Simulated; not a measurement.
# Li₂VSiO₅: which moments are parallel?

Li₂VSiO₅ (space group P4/nmm, No. 129). Collinear spins, PBEsol+U. Red arrows stand for moments up, blue ones for moments down; the arrows' direction in space is only a way to draw them. Other atoms are drawn small. Thin lines mark a cell that repeats in the calculation.

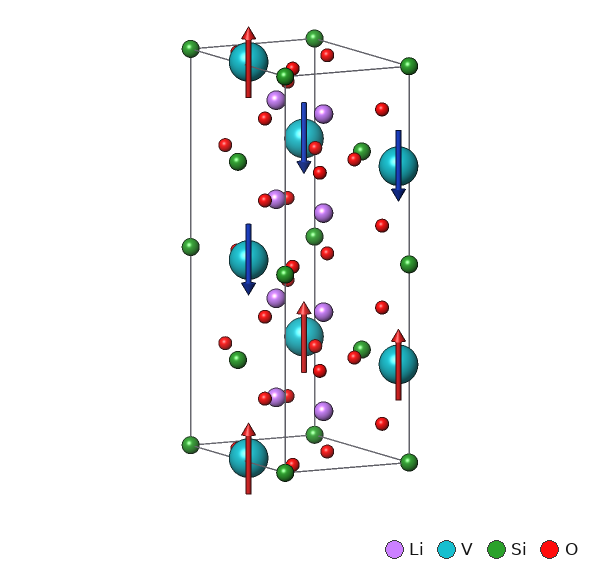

The V atoms carry 0.69 μB each, as the program attributes them to the atoms. Counted once each, as many moments point up as down, so the order is antiferromagnetic; the picture shows some atoms more than once. Seen from any one V atom, both V at 4.45 Å are parallel; of the 4 V at 4.56 Å, 2 are parallel and 2 antiparallel; of the 4 V at 5.81 Å, 2 are parallel and 2 antiparallel. One run doesn't tell whether another order has a lower energy.

Run time: 3.1 s on 1 × NVIDIA GB200 with 32 threads of Arm Neoverse V2, shared host (SCF, PBEsol+U, spin-polarised, Li2VSiO5, 36 atoms, k-mesh 4×2×6, cutoff 420 eV).
